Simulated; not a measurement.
**TaC (Fm-3m): the cell at rest**

Wanted: the relaxed cell of TaC (Fm-3m).

Main program and level: unnamed code; DFT PBEsol, scalar-relativistic, plane waves, PAW; PAW set soft_1.

The database entry behind the starting cell differs from later determinations by our own check (0.1 to 0.3 % short, probably kX units), so it need not match the best structure at ambient conditions.

### Step 1. The structure

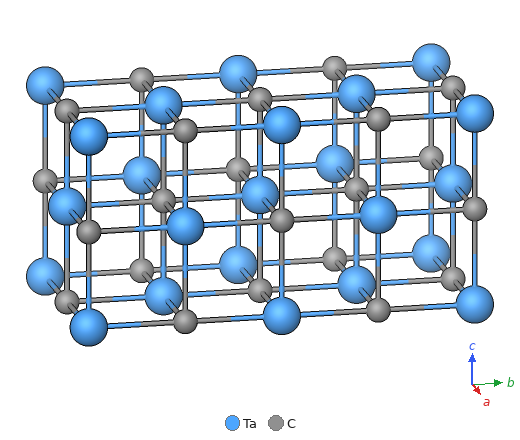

The starting structure, seen slightly off an axis (tantalum blue, carbon grey). 1×2×1 cells are drawn. This picture shows the conventional cell, with its axes. Some periodic images of atoms are drawn too.

### Step 2. Probe on a coarse mesh

First a cheap look: the gap decides the mesh and the occupations, the pressure tells how far the cell has to move.

The input, input.yaml:

```yaml
crystal:
  lattice:
    - [0.0, 2.223, 2.223]
    - [2.223, 0.0, 2.223]
    - [2.223, 2.223, 0.0]
  atoms:
    - { symbol: Ta, position: [0.0, 0.0, 0.0] }
    - { symbol: C, position: [0.5, 0.5, 0.5] }
kpoints:
  mp_grid: { grid: [8, 8, 8] }
hamiltonian:
  xc: pbesol
  pseudopotentials: { kind: paw, paw: { folder: soft_1 }, xc_functional: pbe }
scf:
  occupations: { method: gaussian, width: 0.1 }
output:
  forces: true
  stress: true
  eigenvalues: true
```

Command:

```sh
dft run input.yaml --threads 4 --pin off --max-ram 10240MiB --backend cpu --events-out ev --progress --plain --runs-dir out
```

Numbers of over 12 decimals in the logs are rounded to 6 here.

Log:

```text
Engine: dft, x86_64-unknown-linux-gnu
Pseudopotentials: kind: paw
Pseudopotential: Ta, paw, valence charge 13, recommended cutoff 420 eV (normal), soft_1/Ta.paw
Pseudopotential: C, paw, valence charge 4, recommended cutoff 420 eV (normal), soft_1/C.paw
Functional definition: PBEsol
  exchange = pbesol_x
  correlation = pbesol_c
Crystal: 2 atoms, lattice volume = 21.971 Å³
[...]
--- Band table (eV; the first three rows and the last of 29) ---
  k-point 0: bands = [... 5 lower, 18.5286, 18.5286, 18.5286, 19.4233, 19.4233, 19.4233, 20.5501, 20.5501]
  k-point 1: bands = [... 5 lower, 16.9041, 17.4173, 17.4173, 19.2044, 19.2044, 20.1943, 22.7548, 22.7548]
  k-point 2: bands = [... 5 lower, 14.6421, 15.7727, 15.7727, 20.3129, 20.3129, 20.9149, 25.7241, 25.7241]
  k-point 28: bands = [... 5 lower, 14.5731, 14.8849, 14.8849, 21.5190, 21.5190, 24.0557, 24.8972, 26.3859]
[key lines of the parts left out:]
SCF converged after 7 iterations
Free energy (F): -10055.456467 eV
Fermi energy:    20.091141 eV
P = ⅓ Tr σ = -1.4056 GPa (-14.056 kbar)
```

Wall time 2.3 s (4 threads of Intel Xeon Platinum 8375C at 2.90GHz (Ice Lake), shared host); peak memory 0.53 GiB.

This step gave:

| Item | Value |
| --- | --- |
| pressure | -1.406 GPa |
| volume per atom | 10.99 Å³ |
| gap on the k-mesh | 0 eV |

The coarse mesh shows no gap and a pressure of -1.4 GPa.

### Step 3. Relaxation

Harmonic phonons are second derivatives at a point where the forces vanish, and they are wanted at zero stress, so atoms and cell are relaxed first.

input.yaml, the sections that differ from step 2:

```yaml
kpoints:
  mp_grid: { grid: [16, 16, 16] }
output:
  forces: true
  stress: true
  eigenvalues: true
  write_density: true
  write_potential: true
  elf: true
  volumetric_format: npy
relax:
  adjacent_minimum: "off"
  f_tol: 0.005
  max_steps: 80
  cell: { stress_tol: 0.05 }
# crystal, hamiltonian, scf: as in step 2
```

Log:

```text
[...]
Crystal: 2 atoms, lattice volume = 21.971 Å³
Basis set: ecut = 420 eV, 411 PW (Γ), exchange–correlation on 48×48×48 points (8 copies of the dense FFT grid, shifted against one another)
Bands: 13, of which v1, the nominal top of the filled ones, is band 9 counted from 1 (8 counted from 0)
Symmetry: 48 space group operations
[...]
k-points: 145 of 4096
[...]
SCF iter   1: F=—  HF=-10056.303344 eV  |F-HF|=—  |Δ(HF+E_count)|=         —  Δρ=1.03e-1  dr2=3.28e0  ethr=3.10e-3  ⟨swp⟩=5.0  Hψ=9002  notcnv=0
[...]
SCF iter   7: F=-10055.463853 eV  HF=-10055.463853 eV  |F-HF|=3.85e-8  |Δ(HF+E_count)|=   1.98e-7  Δρ=1.71e-5  dr2=5.03e-8  ethr=5.88e-10  ⟨swp⟩=9.8  Hψ=11265  notcnv=0
SCF 1 converged in 7 iterations: F = -10055.463853 eV  dr2 = 5.03e-8
[...]
relax step   1: F+E_penalty+E_count = -10055.46385325 eV  Δ(F+E_penalty+E_count) = +0.000e0 eV  max|allowed force component| = 5.391e-30 eV/Å  Δτ_max = 0.0000 Å  P = -1.475 GPa  Ω = 21.971 Å³  (7 SCF iters, dr2 threshold 1.00e-7 eV, accepted)
Crystal: 2 atoms, lattice volume = 21.822 Å³
[...]
iter 1 solved again at ethr=2.72e-6 eV; its pass at ethr=3.10e-3 eV (dr2=4.63e-4 eV) is discarded
[...]
SCF iter   6: F=-10055.464316 eV  HF=-10055.464316 eV  |F-HF|=0.00e0  |Δ(HF+E_count)|=  1.46e-11  Δρ=6.65e-8  dr2=1.21e-12  ethr=1.00e-12  ⟨swp⟩=4.2  Hψ=7741  notcnv=0
SCF 2 converged in 6 iterations: F = -10055.464316 eV  dr2 = 1.21e-12
relax step   2: F+E_penalty+E_count = -10055.46431568 eV  Δ(F+E_penalty+E_count) = -4.624e-4 eV  max|allowed force component| = 2.564e-30 eV/Å  Δτ_max = 0.0000 Å  P = +0.868 GPa  Ω = 21.822 Å³  energy of the carried Pulay correction = +1.751e-4 eV  (6 SCF iters, dr2 threshold 2.00e-7 eV, accepted)
Crystal: 2 atoms, lattice volume = 21.877 Å³
[...]
SCF iter   6: F=-10055.464398 eV  HF=-10055.464398 eV  |F-HF|=3.64e-12  |Δ(HF+E_count)|=  3.64e-12  Δρ=2.21e-8  dr2=1.36e-13  ethr=1.00e-12  ⟨swp⟩=4.0  Hψ=7361  notcnv=0
SCF 3 converged in 6 iterations: F = -10055.464398 eV  dr2 = 1.36e-13
relax step   3: F+E_penalty+E_count = -10055.46439831 eV  Δ(F+E_penalty+E_count) = -8.263e-5 eV  max|allowed force component| = 1.939e-30 eV/Å  Δτ_max = 0.0000 Å  P = -0.005 GPa  Ω = 21.877 Å³  energy of the carried Pulay correction = +1.104e-4 eV  (6 SCF iters, dr2 threshold 2.00e-7 eV, accepted)
[...]
SCF iter   7: F=-10055.464295 eV  HF=-10055.464295 eV  |F-HF|=3.64e-12  |Δ(HF+E_count)|=    0.00e0  Δρ=1.49e-10  dr2=2.89e-18  ethr=1.00e-12  ⟨swp⟩=2.0  Hψ=4775  notcnv=0
SCF 4 converged in 7 iterations: F = -10055.464295 eV  dr2 = 2.89e-18
relax step   4: F+E_penalty+E_count = -10055.46429549 eV  Δ(F+E_penalty+E_count) = +1.028e-4 eV  max|allowed force component| = 2.695e-30 eV/Å  Δτ_max = 0.0000 Å  P = -0.011 GPa  Ω = 21.877 Å³  stress off target by 1.13e-2 GPa  SCF on the basis re-selected at this cell (its energy is not comparable with the rows above)  (7 SCF iters)
basis re-selected at this cell: Δ(F+E_penalty+E_count) = +1.028e-4 eV, ΔP = -0.006 GPa vs the last step (what re-selecting the basis moved, of the pressure what is left beyond the Pulay correction that the steps carried, after the strain that the cell walked since its last selection, with what the two solves' SCF thresholds leave and, on support functions, any second-order correction that the steps lacked; it is no m [...]
SCF converged after 7 iterations
Free energy (F): -10055.464295 eV
[...]
Internal energy: -10055.462720 eV  (E = F + TS)
E sigma→0 (E₀):  -10055.463508 eV
Entropy (-TS):   -0.001576 eV (-0.788 meV/atom)
Fermi energy:    19.951622 eV
[...]
--- Stress (GPa, compression-positive) ---
       -0.011320      -0.000000      -0.000000
       -0.000000      -0.011320      -0.000000
       -0.000000      -0.000000      -0.011320
  P = ⅓ Tr σ = -0.0113 GPa (-0.113 kbar)
--- Band table (eV; the first three rows and the last of 145) ---
  k-point 0: bands = [... 5 lower, 18.6158, 18.6158, 18.6158, 19.5101, 19.5101, 19.5101, 20.6507, 20.6507]
  k-point 1: bands = [... 5 lower, 18.0188, 18.3690, 18.3690, 19.1297, 19.1297, 19.8702, 21.5003, 21.5003]
  k-point 2: bands = [... 5 lower, 16.9850, 17.4988, 17.4988, 19.2950, 19.2950, 20.2880, 22.8624, 22.8624]
  k-point 144: bands = [... 5 lower, 14.6464, 14.9655, 14.9655, 21.6202, 21.6202, 24.1804, 25.0280, 26.5292]
--- Relaxed structure (3 steps of the walk, 3 accepted, 1 SCFs on fresh bases) ---
  F+E_penalty+E_count = -10055.46429549 eV   max|allowed force component| = 2.695e-30 eV/Å   (the final SCF, on the basis selected at the relaxed cell)
  cell:  # Å, volume = 21.8771 Å³
    - [0, 2.219831, 2.219831]
    - [2.219831, 0, 2.219831]
    - [2.219831, 2.219831, 0]
  atoms:
    - { symbol: Ta, position: [0, 0, 0] }
    - { symbol: C, position: [0.5, 0.5, 0.5] }
```

The job ended after 4.1 s (4 threads; peak memory 0.6 GiB; 14 s of CPU time).

The steps of the relaxation:

```tsv
step	energy less that of the first step (eV)	largest force component (eV/Å)	pressure (GPa)	volume (Å³)
1	0.0000	0.0000	-1.48	21.97
2	-0.0005	0.0000	0.87	21.82
3	-0.0005	0.0000	-0.01	21.88
4*	-0.0004	0.0000	-0.01	21.88
```

Relaxation steps marked * repeat the geometry before them on a plane-wave basis chosen anew for their cell, so energy and pressure can jump there.

The run keeps the 48 symmetry operations that it works with, so distortions that break them were not tested.

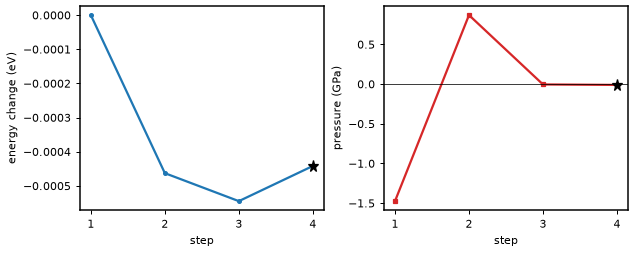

Energy and pressure along the relaxation. Stars mark steps on a basis chosen anew.

```tsv
conventional cell, symmetrised	before	after	change
a (Å)	4.446	4.440	-0.1 %
b (Å)	4.446	4.440	-0.1 %
c (Å)	4.446	4.440	-0.1 %
volume (Å³/atom)	10.99	10.94	-0.4 %
```

The relaxed structure:

```xyz
2
Lattice="0.0000 2.2198 2.2198 2.2198 0.0000 2.2198 2.2198 2.2198 0.0000" Properties=species:S:1:pos:R:3 pbc="T T T"
Ta    0.0000    0.0000    0.0000
C     2.2198    2.2198    2.2198
```

Numbers from this step:

| Property | Result |
| --- | --- |
| pressure | -0.01132 GPa |
| volume per atom | 10.94 Å³ |

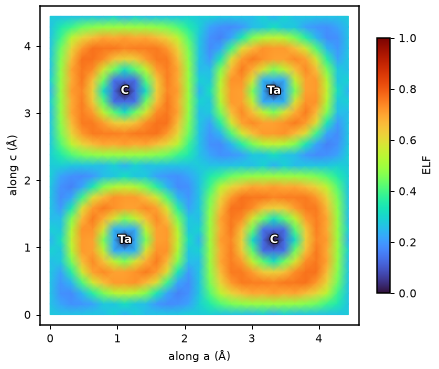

ELF in the ac plane of the conventional cell at fractional y = 0.000, with atoms of Ta and C within 0.2 Å of it. It is the smooth field of the valence electrons, not physical close to the nuclei. The map starts off the cell's origin, so that atoms lie inside it.

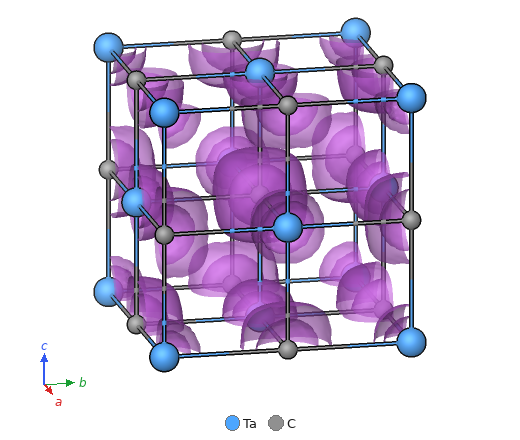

Surface of ELF = 0.7.

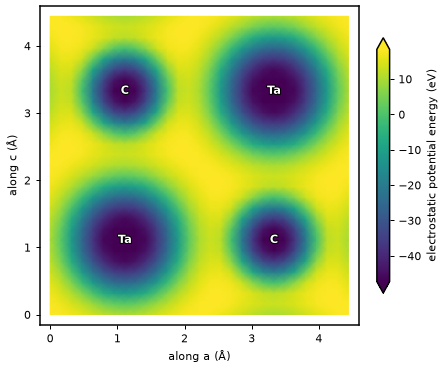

Electrostatic potential energy in the ac plane of the conventional cell at fractional y = 0.000, with atoms of Ta and C within 0.2 Å of it. With pseudopotentials it is smooth inside the atoms' cores, unlike the true potential. The map starts off the cell's origin, so that atoms lie inside it.

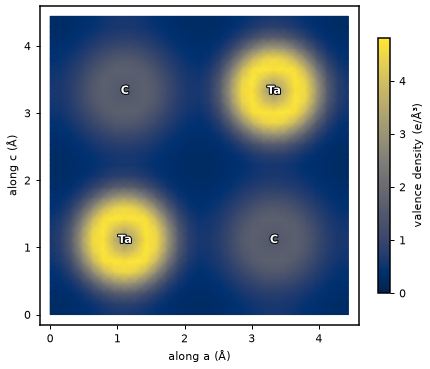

Valence density in the ac plane of the conventional cell at fractional y = 0.000, with atoms of Ta and C within 0.2 Å of it. It is the smooth field of the valence electrons, not physical close to the nuclei. The map starts off the cell's origin, so that atoms lie inside it.

In this step the volume went from 10.99 to 10.94 Å³/atom.

### Step 4. Tight relaxation

Phonons need a cell at rest on their own settings, so the relaxation is repeated with tight tolerances on forces and stress on the k mesh and occupations of the first response run.

input.yaml, the sections that differ from step 3:

```yaml
crystal:
  lattice:
    - [0.0, 2.2198309109, 2.2198309109]
    - [2.2198309109, 0.0, 2.2198309109]
    - [2.2198309109, 2.2198309109, 0.0]
  atoms:
    - { symbol: Ta, position: [0.0, 0.0, 0.0] }
    - { symbol: C, position: [0.5, 0.5, 0.5] }
scf:
  occupations: { method: methfessel_paxton, width: 0.2 }
relax:
  adjacent_minimum: "off"
  f_tol: 0.001
  max_steps: 60
  cell: { stress_tol: 0.01 }
# kpoints, hamiltonian, output: as in step 3
```

Log:

```text
[...]
Crystal: 2 atoms, lattice volume = 21.877 Å³
Basis set: ecut = 420 eV, 411 PW (Γ), exchange–correlation on 48×48×48 points (8 copies of the dense FFT grid, shifted against one another)
Bands: 13, of which v1, the nominal top of the filled ones, is band 9 counted from 1 (8 counted from 0)
[... 1 set-up line as in the run before ...]
[...]
k-points: 145 of 4096
[...]
k-point 144: bands = [... 5 lower, 14.6482, 14.9674, 14.9674, 21.6224, 21.6224, 24.1827, 25.0306, 26.5322]
--- Relaxed structure (3 steps of the walk, 3 accepted, 1 SCFs on fresh bases) ---
[...]
cell:  # Å, volume = 21.8750 Å³
    - [0.0, 2.219761, 2.219761]
    - [2.219761, 0, 2.219761]
    - [2.219761, 2.219761, 0]
  atoms:
    - { symbol: Ta, position: [0, 0, 0] }
    - { symbol: C, position: [0.500000, 0.500000, 0.500000] }
[key lines of the parts left out:]
SCF converged after 3 iterations
Free energy (F): -10055.462641 eV
Fermi energy:    19.955785 eV
P = ⅓ Tr σ = 0.0001 GPa (0.001 kbar)
```

Elapsed: 4.1 s, on 4 threads; peak memory 0.61 GiB.

Little changed from the start: no atom moved by 0.005 Å and no cell edge by 0.1 %.

This step gave:

```
pressure : 1.32e-4 GPa
```

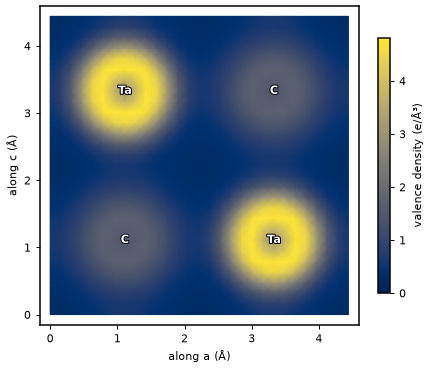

Valence density in the ac plane of the conventional cell at fractional y = 0.000, with atoms of Ta and C within 0.2 Å of it. It is the smooth field of the valence electrons, not physical close to the nuclei. The map starts off the cell's origin, so that atoms lie inside it.

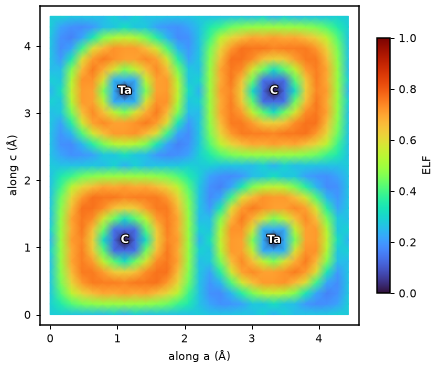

ELF in the ac plane of the conventional cell at fractional y = 0.000, with atoms of Ta and C within 0.2 Å of it. It is the smooth field of the valence electrons, not physical close to the nuclei. The map starts off the cell's origin, so that atoms lie inside it.

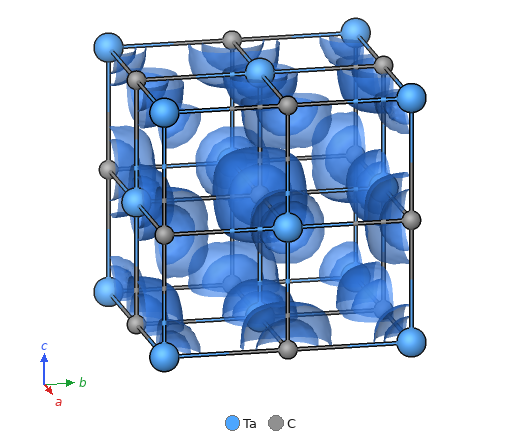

Surface of ELF = 0.7.

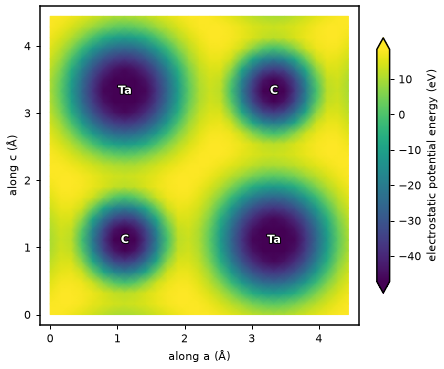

Electrostatic potential energy in the ac plane of the conventional cell at fractional y = 0.000, with atoms of Ta and C within 0.2 Å of it. With pseudopotentials it is smooth inside the atoms' cores, unlike the true potential. The map starts off the cell's origin, so that atoms lie inside it.

The forces vanish by symmetry and the pressure is 0.000 GPa, within the tolerances set. The cell now holds 10.94 Å³/atom.

### Step 5. Results

```json
{"space group after relaxation (within 0.01 Å)": "Fm-3m", "lattice constant a": "4.440 Å", "lattice constant b": "4.440 Å", "lattice constant c": "4.440 Å", "volume per atom": "10.9 Å³"}
```

What this shows: The forces vanish by symmetry and the pressure is 0.000 GPa, within the tolerances set. The cell now holds 10.94 Å³/atom. The relaxation keeps the symmetry of its start, so it says nothing on stability against lower symmetry. The runs are without spin polarisation, although the cell has an odd electron count. Spin-orbit coupling is left out, which can matter for the heavy elements here. The PAW files were made for PBE and serve the other functionals too.

[Logs are printed without paths, hosts, clocks, repeated set-up lines and the standing remarks that a program may print on its own settings, such as how far it seeks lower states.]

[Hosts, paths, dates, database ids (printed as entryN), source tags and the programs' standing remarks are cut or masked in the printed files.]
